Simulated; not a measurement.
# Hf3AlN4: what a guessed cell relaxes into, part 2 of 4

Where does this trial cell of Hf3AlN4 go when cell and atoms are let free?

DFT PBE, scalar-relativistic, plane waves, PAW. The steps go on from the part before.

## 3. Rough relaxation on the coarse mesh

Contents of input.yaml:

```yaml
crystal:
  lattice:
    - [3.38071412, 0.0, 0.0]
    - [-1.69035706, 2.92778431, 0.0]
    - [0.0, 0.0, 11.6867137]
  atoms:
    - { symbol: Hf, position: [0.66666667, 0.33333333, 0.5] }
    - { symbol: Hf, position: [0.33333333, 0.66666667, 0.75] }
    - { symbol: Hf, position: [0.33333333, 0.66666667, 0.25] }
    - { symbol: Al, position: [0.66666667, 0.33333333, 0.0] }
    - { symbol: "N", position: [0.0, 0.0, 0.625] }
    - { symbol: "N", position: [0.0, 0.0, 0.125] }
    - { symbol: "N", position: [0.0, 0.0, 0.875] }
    - { symbol: "N", position: [0.0, 0.0, 0.375] }
basis:
  ecutwfc: 420
kpoints:
  mp_grid: { grid: [6, 6, 2] }
hamiltonian:
  xc: pbe
scf:
  occupations: { method: gaussian, width: 0.1 }
  lower_state_search: "off"
output:
  forces: true
  stress: true
  eigenvalues: true
relax:
  adjacent_minimum: "off"
  f_tol: 0.04
  max_steps: 70
  cell: { stress_tol: 0.4 }
```

Run with:

```bash
$ dft run input.yaml --threads 1 --pin off --max-ram 2560MiB --backend cpu --events-out ev --progress --plain --runs-dir out
```

What it wrote:

```text
Warning: RAYON_NUM_THREADS=1 ignored (pool sized by the plan → 1); use --threads N
Engine: dft, x86_64-unknown-linux-gnu
Pseudopotentials: kind: paw
Pseudopotential: Hf, paw, valence charge 26, recommended cutoff 420 eV (normal), Hf.paw
Pseudopotential: Al, paw, valence charge 3, recommended cutoff 420 eV (normal), Al.paw
Pseudopotential: N, paw, valence charge 5, recommended cutoff 420 eV (normal), N.paw
Functional definition: PBE
  parameter kappa = 0.804
  parameter beta = 0.06672455060314922
  exchange = pbe_x(kappa = kappa, mu = beta*pi^2/3)
  correlation = pbe_c(beta = beta)
Crystal: 8 atoms, lattice volume = 115.675 Å³
Basis set: ecut = 420 eV, 2271 PW (Γ), exchange–correlation on 48×48×160 points (8 copies of the dense FFT grid, shifted against one another)
Bands: 61, of which v1, the nominal top of the filled ones, is band 51 counted from 1 (50 counted from 0)
Symmetry: 12 space group operations
Space group: P-6m2 (ITA 187), of the structure as read, at distance tolerance 4.9e-5 Å
k-points: 14 of 72 (time reversal used)
Non-local potential: Hf, projectors of the file, l = 0: 3, l = 1: 2, l = 2: 2, l = 3: 3
Non-local potential: Al, projectors of the file, l = 0: 2, l = 1: 2, l = 2: 1
Non-local potential: N, projectors of the file, l = 0: 2, l = 1: 2, l = 2: 1
PAW form: soft (Blöchl's): semilocal exchange-correlation on the pseudo side does not see the compensation charge
PAW one-centre angular grid: Hf, 590 points (default); XC on 64 Gauss nodes
PAW one-centre angular grid: Al, 110 points (default); XC on 64 Gauss nodes
PAW one-centre angular grid: N, 110 points (default); XC on 64 Gauss nodes
Initial density: superposition of atomic densities (neutral atoms: chi_scale 0, normalization atom), corrected by the library's trained network
Initial wavefunctions: pseudopotential atomic-orbital guess
Functional: x = pbe(κ = 0.804, μ = 0.2195149727645171), c = pbe(β = 0.06672455060314922)
SCF iter   1: F=—  HF=-49244.513313 eV  |F-HF|=—  |Δ(HF+E_count)|=         —  Δρ=6.47e-3  dr2=2.06e-1  ethr=1.77e-3  ⟨swp⟩=4.5  Hψ=2683  notcnv=0
preconditioner: auto → Kerker (q_TF=auto, 2.667 Å⁻¹)  [metal: Δε(μ)=0.091 eV  Ē_g=16.578 eV  σ=0.100 eV  W_gap=0.45  n_scr=38 (ndim 8)  ℏωp=33.7 eV  f_vac=0.000  D(μ)=3.33/eV (n_scr^D=26)]
SCF iter   2: F=—  HF=-49244.501202 eV  |F-HF|=—  |Δ(HF+E_count)|=   1.21e-2  Δρ=3.49e-3  dr2=6.65e-2  ethr=2.04e-4  ⟨swp⟩=1.0  Hψ=994  notcnv=0  defer=1
SCF iter   3: F=—  HF=-49244.498084 eV  |F-HF|=—  |Δ(HF+E_count)|=   3.12e-3  Δρ=1.51e-3  dr2=9.38e-3  ethr=6.59e-5  ⟨swp⟩=2.0  Hψ=957  notcnv=0  defer=1
SCF iter   4: F=—  HF=-49244.495683 eV  |F-HF|=—  |Δ(HF+E_count)|=   2.40e-3  Δρ=7.26e-4  dr2=2.49e-3  ethr=9.29e-6  ⟨swp⟩=2.0  Hψ=1480  notcnv=0  defer=1
SCF iter   5: F=—  HF=-49244.495375 eV  |F-HF|=—  |Δ(HF+E_count)|=   3.07e-4  Δρ=3.42e-4  dr2=6.91e-4  ethr=2.47e-6  ⟨swp⟩=2.9  Hψ=1302  notcnv=0  defer=1
SCF iter   6: F=—  HF=-49244.495290 eV  |F-HF|=—  |Δ(HF+E_count)|=   8.54e-5  Δρ=1.60e-4  dr2=1.45e-4  ethr=6.84e-7  ⟨swp⟩=2.0  Hψ=1158  notcnv=0  defer=1
SCF iter   7: F=—  HF=-49244.495283 eV  |F-HF|=—  |Δ(HF+E_count)|=   6.83e-6  Δρ=1.02e-4  dr2=4.48e-5  ethr=1.43e-7  ⟨swp⟩=2.0  Hψ=1337  notcnv=0  defer=1
SCF iter   8: F=—  HF=-49244.495335 eV  |F-HF|=—  |Δ(HF+E_count)|=   5.20e-5  Δρ=4.83e-5  dr2=7.50e-6  ethr=4.44e-8  ⟨swp⟩=2.0  Hψ=1529  notcnv=0  defer=8
SCF iter   9: F=—  HF=-49244.495334 eV  |F-HF|=—  |Δ(HF+E_count)|=   1.29e-6  Δρ=2.03e-5  dr2=1.02e-6  ethr=7.42e-9  ⟨swp⟩=2.0  Hψ=1506  notcnv=0  defer=8
SCF iter  10: F=—  HF=-49244.495334 eV  |F-HF|=—  |Δ(HF+E_count)|=   2.73e-7  Δρ=7.98e-6  dr2=1.73e-7  ethr=1.01e-9  ⟨swp⟩=2.0  Hψ=1497  notcnv=0  defer=9
SCF iter  11: F=-49244.495334 eV  HF=-49244.495334 eV  |F-HF|=1.71e-8  |Δ(HF+E_count)|=   3.74e-8  Δρ=4.01e-6  dr2=2.17e-8  ethr=9.90e-11  ⟨swp⟩=9.4  Hψ=3418  notcnv=0
SCF 1 converged in 11 iterations: F = -49244.495334 eV  dr2 = 2.17e-8
relax step   1: F+E_penalty+E_count = -49244.49533361 eV  Δ(F+E_penalty+E_count) = +0.000e0 eV  max|allowed force component| = 1.972e-1 eV/Å  Δτ_max = 0.0000 Å  P = -34.771 GPa  Ω = 115.675 Å³  (11 SCF iters, dr2 threshold 1.00e-7 eV, accepted)
Crystal: 8 atoms, lattice volume = 100.364 Å³
Basis set: ecut = 420 eV, 1993 PW (Γ), exchange–correlation on 48×48×160 points (8 copies of the dense FFT grid, shifted against one another)
Initial density: handed on by an earlier stage of this run
Initial wavefunctions: those handed on with the density
iter 1 solved again at ethr=3.02e-3 eV; its pass at ethr=3.10e-3 eV (dr2=3.05e0 eV) is discarded
SCF iter   1: F=—  HF=-49247.560122 eV  |F-HF|=—  |Δ(HF+E_count)|=         —  Δρ=1.78e-2  dr2=3.05e0  ethr=3.02e-3  ⟨swp⟩=1.1  Hψ=4019  notcnv=0
preconditioner: auto → Kerker (q_TF=auto, 2.731 Å⁻¹)  [metal: Δε(μ)=0.061 eV  Ē_g=17.078 eV  σ=0.100 eV  W_gap=0.31  n_scr=38 (ndim 8)  ℏωp=36.1 eV  f_vac=0.000  D(μ)=2.77/eV (n_scr^D=6)]
SCF iter   2: F=—  HF=-49247.420898 eV  |F-HF|=—  |Δ(HF+E_count)|=   1.39e-1  Δρ=8.76e-3  dr2=1.36e0  ethr=3.02e-3  ⟨swp⟩=1.9  Hψ=965  notcnv=0  defer=1
SCF iter   3: F=—  HF=-49247.316390 eV  |F-HF|=—  |Δ(HF+E_count)|=   1.05e-1  Δρ=5.51e-3  dr2=4.85e-1  ethr=1.35e-3  ⟨swp⟩=2.3  Hψ=1040  notcnv=0  defer=26
SCF iter   4: F=—  HF=-49247.268006 eV  |F-HF|=—  |Δ(HF+E_count)|=   4.84e-2  Δρ=2.86e-3  dr2=4.07e-2  ethr=4.80e-4  ⟨swp⟩=3.1  Hψ=1343  notcnv=0  defer=46
SCF iter   5: F=—  HF=-49247.259516 eV  |F-HF|=—  |Δ(HF+E_count)|=   8.49e-3  Δρ=2.01e-3  dr2=1.31e-2  ethr=4.03e-5  ⟨swp⟩=2.0  Hψ=1342  notcnv=0  defer=45
SCF iter   6: F=—  HF=-49247.258002 eV  |F-HF|=—  |Δ(HF+E_count)|=   1.51e-3  Δρ=7.94e-4  dr2=1.22e-3  ethr=1.29e-5  ⟨swp⟩=2.9  Hψ=1528  notcnv=0  defer=45
SCF iter   7: F=—  HF=-49247.257655 eV  |F-HF|=—  |Δ(HF+E_count)|=   3.47e-4  Δρ=2.73e-4  dr2=1.80e-4  ethr=1.21e-6  ⟨swp⟩=2.0  Hψ=1484  notcnv=0  defer=45
SCF iter   8: F=—  HF=-49247.257752 eV  |F-HF|=—  |Δ(HF+E_count)|=   9.71e-5  Δρ=1.04e-4  dr2=1.56e-5  ethr=1.78e-7  ⟨swp⟩=2.0  Hψ=1517  notcnv=0  defer=45
SCF iter   9: F=—  HF=-49247.257760 eV  |F-HF|=—  |Δ(HF+E_count)|=   8.76e-6  Δρ=1.08e-4  dr2=1.35e-5  ethr=1.54e-8  ⟨swp⟩=3.0  Hψ=1598  notcnv=0  defer=45
SCF iter  10: F=-49247.257734 eV  HF=-49247.257734 eV  |F-HF|=2.94e-7  |Δ(HF+E_count)|=   2.61e-5  Δρ=2.46e-5  dr2=7.62e-7  ethr=7.92e-10  ⟨swp⟩=10.1  Hψ=4651  notcnv=0
SCF 2 converged in 10 iterations: F = -49247.257734 eV  dr2 = 7.62e-7
relax step   2: F+E_penalty+E_count = -49247.25773398 eV  Δ(F+E_penalty+E_count) = -2.762e0 eV  max|allowed force component| = 8.885e-1 eV/Å  Δτ_max = 0.0091 Å  P = -19.770 GPa  Ω = 100.364 Å³  energy of the carried Pulay correction = +3.265e-2 eV  (10 SCF iters, dr2 threshold 8.00e-7 eV, accepted)
Crystal: 8 atoms, lattice volume = 87.693 Å³
Basis set: ecut = 420 eV, 1703 PW (Γ), exchange–correlation on 48×48×160 points (8 copies of the dense FFT grid, shifted against one another)
iter 1 solved again at ethr=1.42e-3 eV; its pass at ethr=3.10e-3 eV (dr2=1.44e0 eV) is discarded
SCF iter   1: F=—  HF=-49248.265715 eV  |F-HF|=—  |Δ(HF+E_count)|=         —  Δρ=1.89e-2  dr2=1.43e0  ethr=1.42e-3  ⟨swp⟩=1.4  Hψ=4015  notcnv=0
preconditioner: auto → Resta (q_TF=auto, 2.793 Å⁻¹)  ε∞=5.8  [insulator: Δε(μ)=0.157 eV  Ē_g=17.564 eV  σ=0.100 eV  W_gap=0.72  n_scr=38 (ndim 8)  ℏωp=38.6 eV  f_vac=0.000  D(μ)=2.05/eV (n_scr^D=6)  ε∞_Penn≈5.8]
SCF iter   2: F=—  HF=-49248.116227 eV  |F-HF|=—  |Δ(HF+E_count)|=   1.49e-1  Δρ=8.85e-3  dr2=3.13e-1  ethr=1.42e-3  ⟨swp⟩=2.4  Hψ=1012  notcnv=0
SCF iter   3: F=—  HF=-49248.070181 eV  |F-HF|=—  |Δ(HF+E_count)|=   4.60e-2  Δρ=2.29e-3  dr2=8.23e-3  ethr=3.09e-4  ⟨swp⟩=2.1  Hψ=1160  notcnv=0  defer=50
SCF iter   4: F=—  HF=-49248.069278 eV  |F-HF|=—  |Δ(HF+E_count)|=   9.03e-4  Δρ=7.38e-4  dr2=4.09e-4  ethr=8.15e-6  ⟨swp⟩=2.0  Hψ=1277  notcnv=0  defer=50
SCF iter   5: F=—  HF=-49248.068882 eV  |F-HF|=—  |Δ(HF+E_count)|=   3.97e-4  Δρ=3.98e-4  dr2=1.17e-4  ethr=4.05e-7  ⟨swp⟩=2.8  Hψ=1539  notcnv=0  defer=51
SCF iter   6: F=—  HF=-49248.068849 eV  |F-HF|=—  |Δ(HF+E_count)|=   3.30e-5  Δρ=1.21e-4  dr2=9.87e-6  ethr=1.16e-7  ⟨swp⟩=2.0  Hψ=1273  notcnv=0  defer=51
SCF iter   7: F=—  HF=-49248.068849 eV  |F-HF|=—  |Δ(HF+E_count)|=   3.72e-7  Δρ=2.64e-5  dr2=6.62e-7  ethr=7.92e-10  ⟨swp⟩=9.6  Hψ=4200  notcnv=0
SCF iter   8: F=-49248.068849 eV  HF=-49248.068849 eV  |F-HF|=4.45e-7  |Δ(HF+E_count)|=   8.74e-8  Δρ=1.74e-5  dr2=1.76e-7  ethr=6.56e-10  ⟨swp⟩=5.6  Hψ=3474  notcnv=0
SCF 3 converged in 8 iterations: F = -49248.068849 eV  dr2 = 1.76e-7
relax step   3: F+E_penalty+E_count = -49248.06884856 eV  Δ(F+E_penalty+E_count) = -8.111e-1 eV  max|allowed force component| = 4.708e-1 eV/Å  Δτ_max = 0.1388 Å  P = +5.422 GPa  Ω = 87.693 Å³  energy of the carried Pulay correction = +6.341e-2 eV  (8 SCF iters, dr2 threshold 8.00e-7 eV, accepted)
[... 11 lines left out ...]
relax step   4: F+E_penalty+E_count = -49248.03637841 eV  Δ(F+E_penalty+E_count) = +3.247e-2 eV  max|allowed force component| = 2.568e-1 eV/Å  Δτ_max = 0.0259 Å  P = -0.048 GPa  Ω = 89.704 Å³  energy of the carried Pulay correction = +5.827e-2 eV  (6 SCF iters, dr2 threshold 8.00e-7 eV, rejected (line search))
[... 13 lines left out ...]
relax step   5: F+E_penalty+E_count = -49248.12643402 eV  Δ(F+E_penalty+E_count) = -5.759e-2 eV  max|allowed force component| = 8.759e-2 eV/Å  Δτ_max = 0.0305 Å  P = -1.001 GPa  Ω = 90.098 Å³  energy of the carried Pulay correction = +5.728e-2 eV  (8 SCF iters, accepted)
[... 12 lines left out ...]
relax step   6: F+E_penalty+E_count = -49248.12927535 eV  Δ(F+E_penalty+E_count) = -2.841e-3 eV  max|allowed force component| = 4.629e-3 eV/Å  Δτ_max = 0.0060 Å  P = +0.019 GPa  Ω = 89.682 Å³  energy of the carried Pulay correction = +5.833e-2 eV  (6 SCF iters, dr2 threshold 8.00e-7 eV, accepted)
Basis set: ecut = 420 eV, 1753 PW (Γ), exchange–correlation on 48×48×150 points (8 copies of the dense FFT grid, shifted against one another)
Initial wavefunctions: pseudopotential atomic-orbital guess (no wavefunctions were taken with the density)
iter 1 solved again at ethr=7.99e-8 eV; its pass at ethr=3.10e-3 eV (dr2=8.07e-5 eV) is discarded
SCF iter   1: F=—  HF=-49248.107177 eV  |F-HF|=—  |Δ(HF+E_count)|=         —  Δρ=6.03e-4  dr2=4.17e-5  ethr=7.99e-8  ⟨swp⟩=3.1  Hψ=5003  notcnv=0
preconditioner: auto → Resta (q_TF=auto, 2.783 Å⁻¹)  ε∞=5.8  [insulator: Δε(μ)=0.141 eV  Ē_g=17.424 eV  σ=0.100 eV  W_gap=0.60  n_scr=38 (ndim 8)  ℏωp=38.2 eV  f_vac=0.002  D(μ)=1.61/eV (n_scr^D=6)  ε∞_Penn≈5.8]
SCF iter   2: F=—  HF=-49248.107239 eV  |F-HF|=—  |Δ(HF+E_count)|=   6.17e-5  Δρ=3.39e-4  dr2=2.18e-5  ethr=4.12e-8  ⟨swp⟩=2.2  Hψ=1572  notcnv=0
SCF iter   3: F=—  HF=-49248.107229 eV  |F-HF|=—  |Δ(HF+E_count)|=   9.93e-6  Δρ=1.73e-4  dr2=4.38e-6  ethr=2.16e-8  ⟨swp⟩=2.0  Hψ=1460  notcnv=0
SCF iter   4: F=—  HF=-49248.107243 eV  |F-HF|=—  |Δ(HF+E_count)|=   1.44e-5  Δρ=1.30e-5  dr2=6.01e-8  ethr=4.34e-9  ⟨swp⟩=2.0  Hψ=1391  notcnv=0
SCF iter   5: F=—  HF=-49248.107244 eV  |F-HF|=—  |Δ(HF+E_count)|=   9.00e-8  Δρ=4.57e-6  dr2=4.59e-9  ethr=5.95e-11  ⟨swp⟩=2.1  Hψ=1561  notcnv=0
SCF iter   6: F=-49248.107244 eV  HF=-49248.107244 eV  |F-HF|=4.31e-9  |Δ(HF+E_count)|=   1.46e-8  Δρ=1.43e-6  dr2=9.45e-10  ethr=4.54e-12  ⟨swp⟩=5.4  Hψ=3414  notcnv=0
SCF 7 converged in 6 iterations: F = -49248.107244 eV  dr2 = 9.45e-10
relax step   7: F+E_penalty+E_count = -49248.10724355 eV  Δ(F+E_penalty+E_count) = +2.203e-2 eV  max|allowed force component| = 6.715e-3 eV/Å  Δτ_max = 0.0000 Å  P = -0.332 GPa  Ω = 89.682 Å³  stress off target by 3.80e-1 GPa  SCF on the basis re-selected at this cell (its energy is not comparable with the rows above)  (6 SCF iters)
basis re-selected at this cell: Δ(F+E_penalty+E_count) = +2.203e-2 eV, ΔP = -0.352 GPa vs the last step (what re-selecting the basis moved, of the pressure what is left beyond the Pulay correction that the steps carried, after the strain that the cell walked since its last selection, with what the two solves' SCF thresholds leave and, on support functions, any second-order correction that the steps lacked; it is no measure of the basis error at this ecutwfc). The dense FFT grid was sized anew with the basis: this SCF ran on 24×24×75 points, the steps before it on 24×24×80, so part of this shift can come from that change (see relax.cell in the input reference). This SCF's stress stands 3.80e-1 GPa from its target on what of the cell is left free (relax.cell.stress_tol is 4.00e-1 GPa) and its largest allowed force component is 6.71e-3 eV/Å (relax.f_tol is 4.00e-2 eV/Å): within both
SCF converged after 6 iterations
Free energy (F): -49248.107244 eV
Harris-Foulkes:  -49248.107244 eV  (|F-HF|=4.31e-9)
Internal energy: -49248.099175 eV  (E = F + TS)
E sigma→0 (E₀):  -49248.103209 eV
Entropy (-TS):   -0.008069 eV (-1.009 meV/atom)
Fermi energy:    20.402763 eV
--- Per-component energies (eV) ---
  E_band       = 374.039016
  E_kinetic    = 1826.369986
  E_local      = -20907.424099  (includes V_loc(G=0)·N_el)
  E_nonlocal   = -3541.419431
  E_hartree    = 9974.123712
  E_xc         = -1186.106753
  E_vxc        = -1141.748453  (∫ρ·V_xc dr)
  E_paw        = -21758.487299  (= ΣΔE_a)
  E_vpaw       = 4190.014747  (= ΣTr[D̂ρ^β])
  E_aug_tail   = 0.000375  (compensation charges beyond the density's cutoff)
  E_ewald      = -13655.155665
  E_smearing   = -0.008069  (= −TS)
  E_closure    = 0.000000  (closes the sum)
  Σ components = -49248.107244   (vs F -49248.107244, Δ=0.00e0)
--- Forces (eV/Å), atoms counted from 1 ---
  atom   1  Hf     0.00000000     0.00000000    -0.00000000
  atom   2  Hf    -0.00000000     0.00000000     0.00475814
  atom   3  Hf    -0.00000000     0.00000000    -0.00475814
  atom   4  Al     0.00000000    -0.00000000    -0.00000000
  atom   5  N      0.00000000    -0.00000000    -0.00205712
  atom   6  N     -0.00000000     0.00000000    -0.00671476
  atom   7  N     -0.00000000     0.00000000     0.00671476
  atom   8  N     -0.00000000    -0.00000000     0.00205712
  max |Σ_I F_I| component: 1.50e-16 eV/Å
--- Stress (GPa, compression-positive) ---
       -0.308241       0.000000       0.000000
        0.000000      -0.308241       0.000000
        0.000000       0.000000      -0.379980
  P = ⅓ Tr σ = -0.3322 GPa (-3.322 kbar)
--- Band table (eV; the first three rows and the last of 14) ---
  k-point 0: bands = ["-41.9045", "-41.7847", "-41.7825", "-11.1157", "-10.7651", "-10.4980", "-10.2708", "-10.2708", "-10.1295", "-10.1295", "-10.1271", "-10.1271", "3.1035", "4.2456", "4.3921", "5.9285", "8.1715", "8.1869", "8.1869", "8.1891", "8.2332", "8.2332", "8.2872", "8.2921", "8.2993", "8.3111", "8.3136", "8.3136", "8.3163", "8.3163", "8.3508", "8.3508", "8.3540", "8.3540", "8.3650", "8.4155", "8.4155", "11.7515", "14.4562", "14.5385", "15.9536", "15.9536", "16.4497", "16.4497", "16.9975", "16.9975", "17.6739", "17.6739", "18.7718", "19.9306", "21.4301", "21.8008", "21.8008", "22.3449", "22.4620", "22.9750", "22.9750", "23.2070", "23.2372", "23.8226", "23.8226"]
  k-point 1: bands = ["-41.9045", "-41.7847", "-41.7825", "-11.1167", "-10.7624", "-10.4997", "-10.2708", "-10.2708", "-10.1295", "-10.1295", "-10.1270", "-10.1270", "3.3267", "3.5581", "5.3216", "5.4315", "8.1748", "8.1869", "8.1869", "8.1883", "8.2332", "8.2332", "8.2882", "8.2921", "8.2965", "8.3133", "8.3133", "8.3165", "8.3165", "8.3215", "8.3467", "8.3511", "8.3511", "8.3538", "8.3538", "8.4155", "8.4155", "12.5836", "12.5905", "15.9660", "15.9660", "16.3812", "16.3812", "16.7558", "16.9219", "17.1766", "17.1766", "17.5321", "17.5321", "21.1080", "21.5938", "21.8583", "21.9449", "21.9449", "22.2211", "22.5959", "22.9316", "22.9316", "23.4516", "23.4516", "24.6423"]
  k-point 2: bands = ["-41.8889", "-41.7697", "-41.7680", "-11.0351", "-10.7439", "-10.5033", "-10.4850", "-10.3631", "-10.3421", "-10.3269", "-10.1801", "-10.1725", "3.5484", "4.4700", "4.7108", "5.8158", "8.1888", "8.1930", "8.2005", "8.2079", "8.2264", "8.2304", "8.2691", "8.3024", "8.3136", "8.3153", "8.3200", "8.3244", "8.3265", "8.3270", "8.3426", "8.3455", "8.3485", "8.3497", "8.3737", "8.3939", "8.3940", "12.3436", "14.3164", "14.8481", "14.8655", "15.6264", "16.0655", "16.2095", "16.2821", "16.6374", "16.7546", "17.3863", "18.5660", "19.6370", "20.6221", "21.1144", "22.2244", "22.4022", "23.3021", "23.3762", "23.4476", "23.9487", "24.2150", "24.5037", "24.5345"]
  k-point 13: bands = ["-41.8339", "-41.7169", "-41.7169", "-11.0117", "-10.9027", "-10.8133", "-10.8076", "-10.7527", "-10.7067", "-10.5254", "-10.5161", "-10.4688", "5.0005", "5.2788", "5.4067", "6.1739", "8.1905", "8.2016", "8.2300", "8.2341", "8.2368", "8.2595", "8.2682", "8.3124", "8.3135", "8.3168", "8.3195", "8.3449", "8.3469", "8.3475", "8.3484", "8.3513", "8.3526", "8.3837", "8.3839", "8.4250", "8.4328", "12.8441", "13.2265", "13.4401", "14.4228", "14.5102", "14.6294", "14.7884", "14.7890", "15.3921", "16.2883", "16.3134", "17.7955", "20.7945", "20.8528", "20.9432", "23.3594", "23.7489", "24.2245", "24.5123", "24.7356", "25.4647", "25.7840", "26.1984", "26.3290"]
--- Relaxed structure (6 steps of the walk, 5 accepted, 1 SCFs on fresh bases) ---
  F+E_penalty+E_count = -49248.10724355 eV   max|allowed force component| = 6.715e-3 eV/Å   (the final SCF, on the basis selected at the relaxed cell)
  cell:  # Å, volume = 89.6821 Å³
    - [3.093274314293218, 5.701524622355227e-33, 9.943187514307338e-18]
    - [-1.546637157146609, 2.678854137051817, -4.971593757153668e-18]
    - [3.4372378626929664e-17, 2.4636838386629784e-33, 10.822764642055857]
  atoms:
    - { symbol: Hf, position: [0.6666666666666666, 0.3333333333333333, 0.5] }
    - { symbol: Hf, position: [0.3333333333333333, 0.6666666666666666, 0.7534492073321702] }
    - { symbol: Hf, position: [0.3333333333333333, 0.6666666666666666, 0.24655079266782978] }
    - { symbol: Al, position: [0.6666666666666666, 0.3333333333333333, 3.722484634066191e-19] }
    - { symbol: N, position: [-1.1311739950886254e-19, 3.3061875880336153e-35, 0.6267684243067132] }
    - { symbol: N, position: [6.1638179711033155e-19, -9.85004074155096e-35, 0.1153637764220334] }
    - { symbol: N, position: [-6.1638179711034195e-19, -1.4235450184745815e-34, 0.8846362235779668] }
    - { symbol: N, position: [1.1311739950886023e-19, 7.691597031228473e-35, 0.3732315756932868] }
```

It took 71 s on 1 thread of Intel Xeon Platinum 8259CL at 2.50GHz (Skylake/Cascade Lake), shared host; peak memory 0.47 GiB.

Step by step:

| step | E - E(step 1) (eV/cell) | largest force component (eV/Å) | pressure (GPa) | volume (Å³) |
| --- | --- | --- | --- | --- |
| 1 | 0.0000 | 0.1972 | -34.77 | 115.68 |
| 2 | -2.7624 | 0.8885 | -19.77 | 100.36 |
| 3 | -3.5735 | 0.4708 | 5.42 | 87.69 |
| 4 | -3.5410 | 0.2568 | -0.05 | 89.70 |
| 5 | -3.6311 | 0.0876 | -1.00 | 90.10 |
| 6 | -3.6339 | 0.0046 | 0.02 | 89.68 |
| 7 | -3.6119 | 0.0067 | -0.33 | 89.68 |

Step 1 is the start. Step 7 repeats the geometry before it on a plane-wave basis chosen anew for that cell, so its energy need not be comparable with the rows above. Step 4 was tried and not accepted.

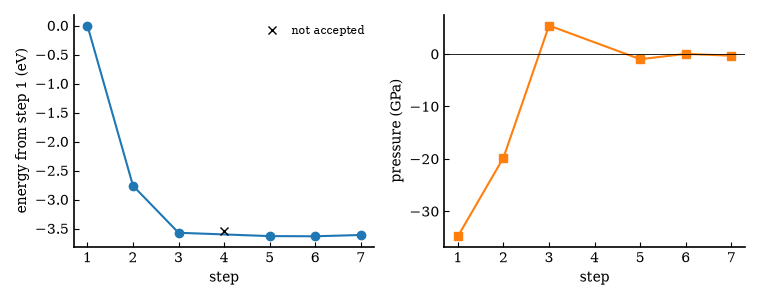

Energy and pressure along the relaxation.

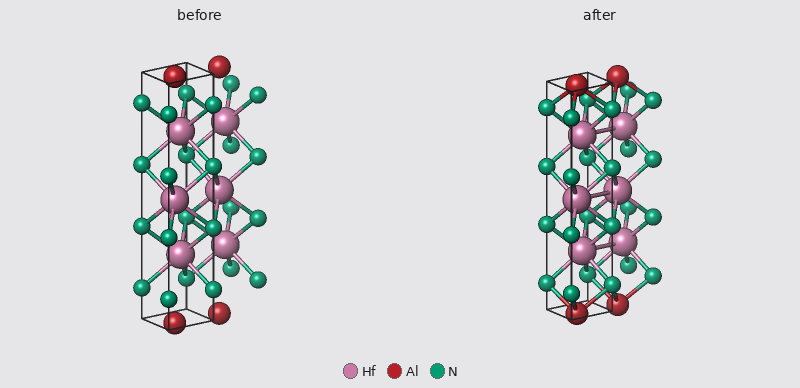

Before and after, at one scale.

|  | before | after | change |
| --- | --- | --- | --- |
| a (Å) | 3.381 | 3.093 | -8.5 % |
| b (Å) | 3.381 | 3.093 | -8.5 % |
| c (Å) | 11.687 | 10.823 | -7.4 % |
| volume (Å³/atom) | 14.46 | 11.21 | -22.5 % |
| shortest distance (Å) | 2.438 | 2.179 | -10.6 % |
| space group (0.01 Å) | P-6m2 | P-6m2 | same |

The run keeps the 12 symmetry operations of the start, so it could not have lowered the symmetry.

(Part 2 of 4 ends here.)
